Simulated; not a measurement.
# Match the bands to the compounds

NaCl and NaI in one structure type (Fm3̄m), both from a PBE calculation by the program. They differ in one element alone, Cl and I, which stand in one column of the periodic table. Each panel has its zero at its own valence-band top.

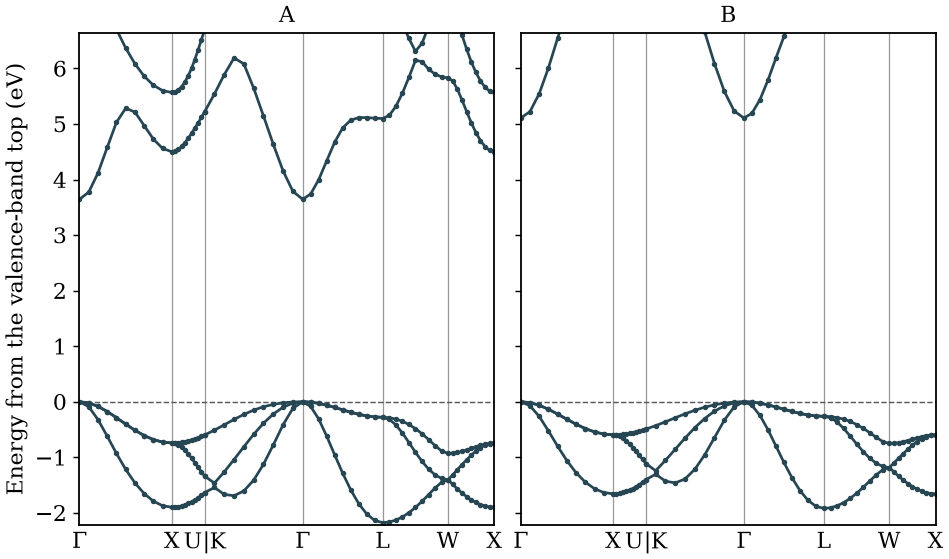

**Which panel shows which compound? The gap falls down the column in these runs.**

A is NaI and B is NaCl.

```
compound  a (Å)  gap on the path (eV)    kind  valence top  conduction bottom
    NaCl   5.64                  5.11  direct            Γ                  Γ
     NaI   6.47                  3.64  direct            Γ                  Γ
```

Both gaps are direct on this path. Spin–orbit coupling is left out, which matters most for the heaviest of them.

What the underlying runs cost (SCF and bands, PBE, 2 atoms, cutoff 420 eV), all on 1 × NVIDIA H100 80GB HBM3 (shared by up to 6 runs) with 3 threads of AMD EPYC 7R13 (Zen 3), shared host:

| formula | k-mesh | wall time |
| --- | --- | --- |
| NaCl | 8×8×8 | 6 s |
| NaI | 6×6×6 | 8.3 s |
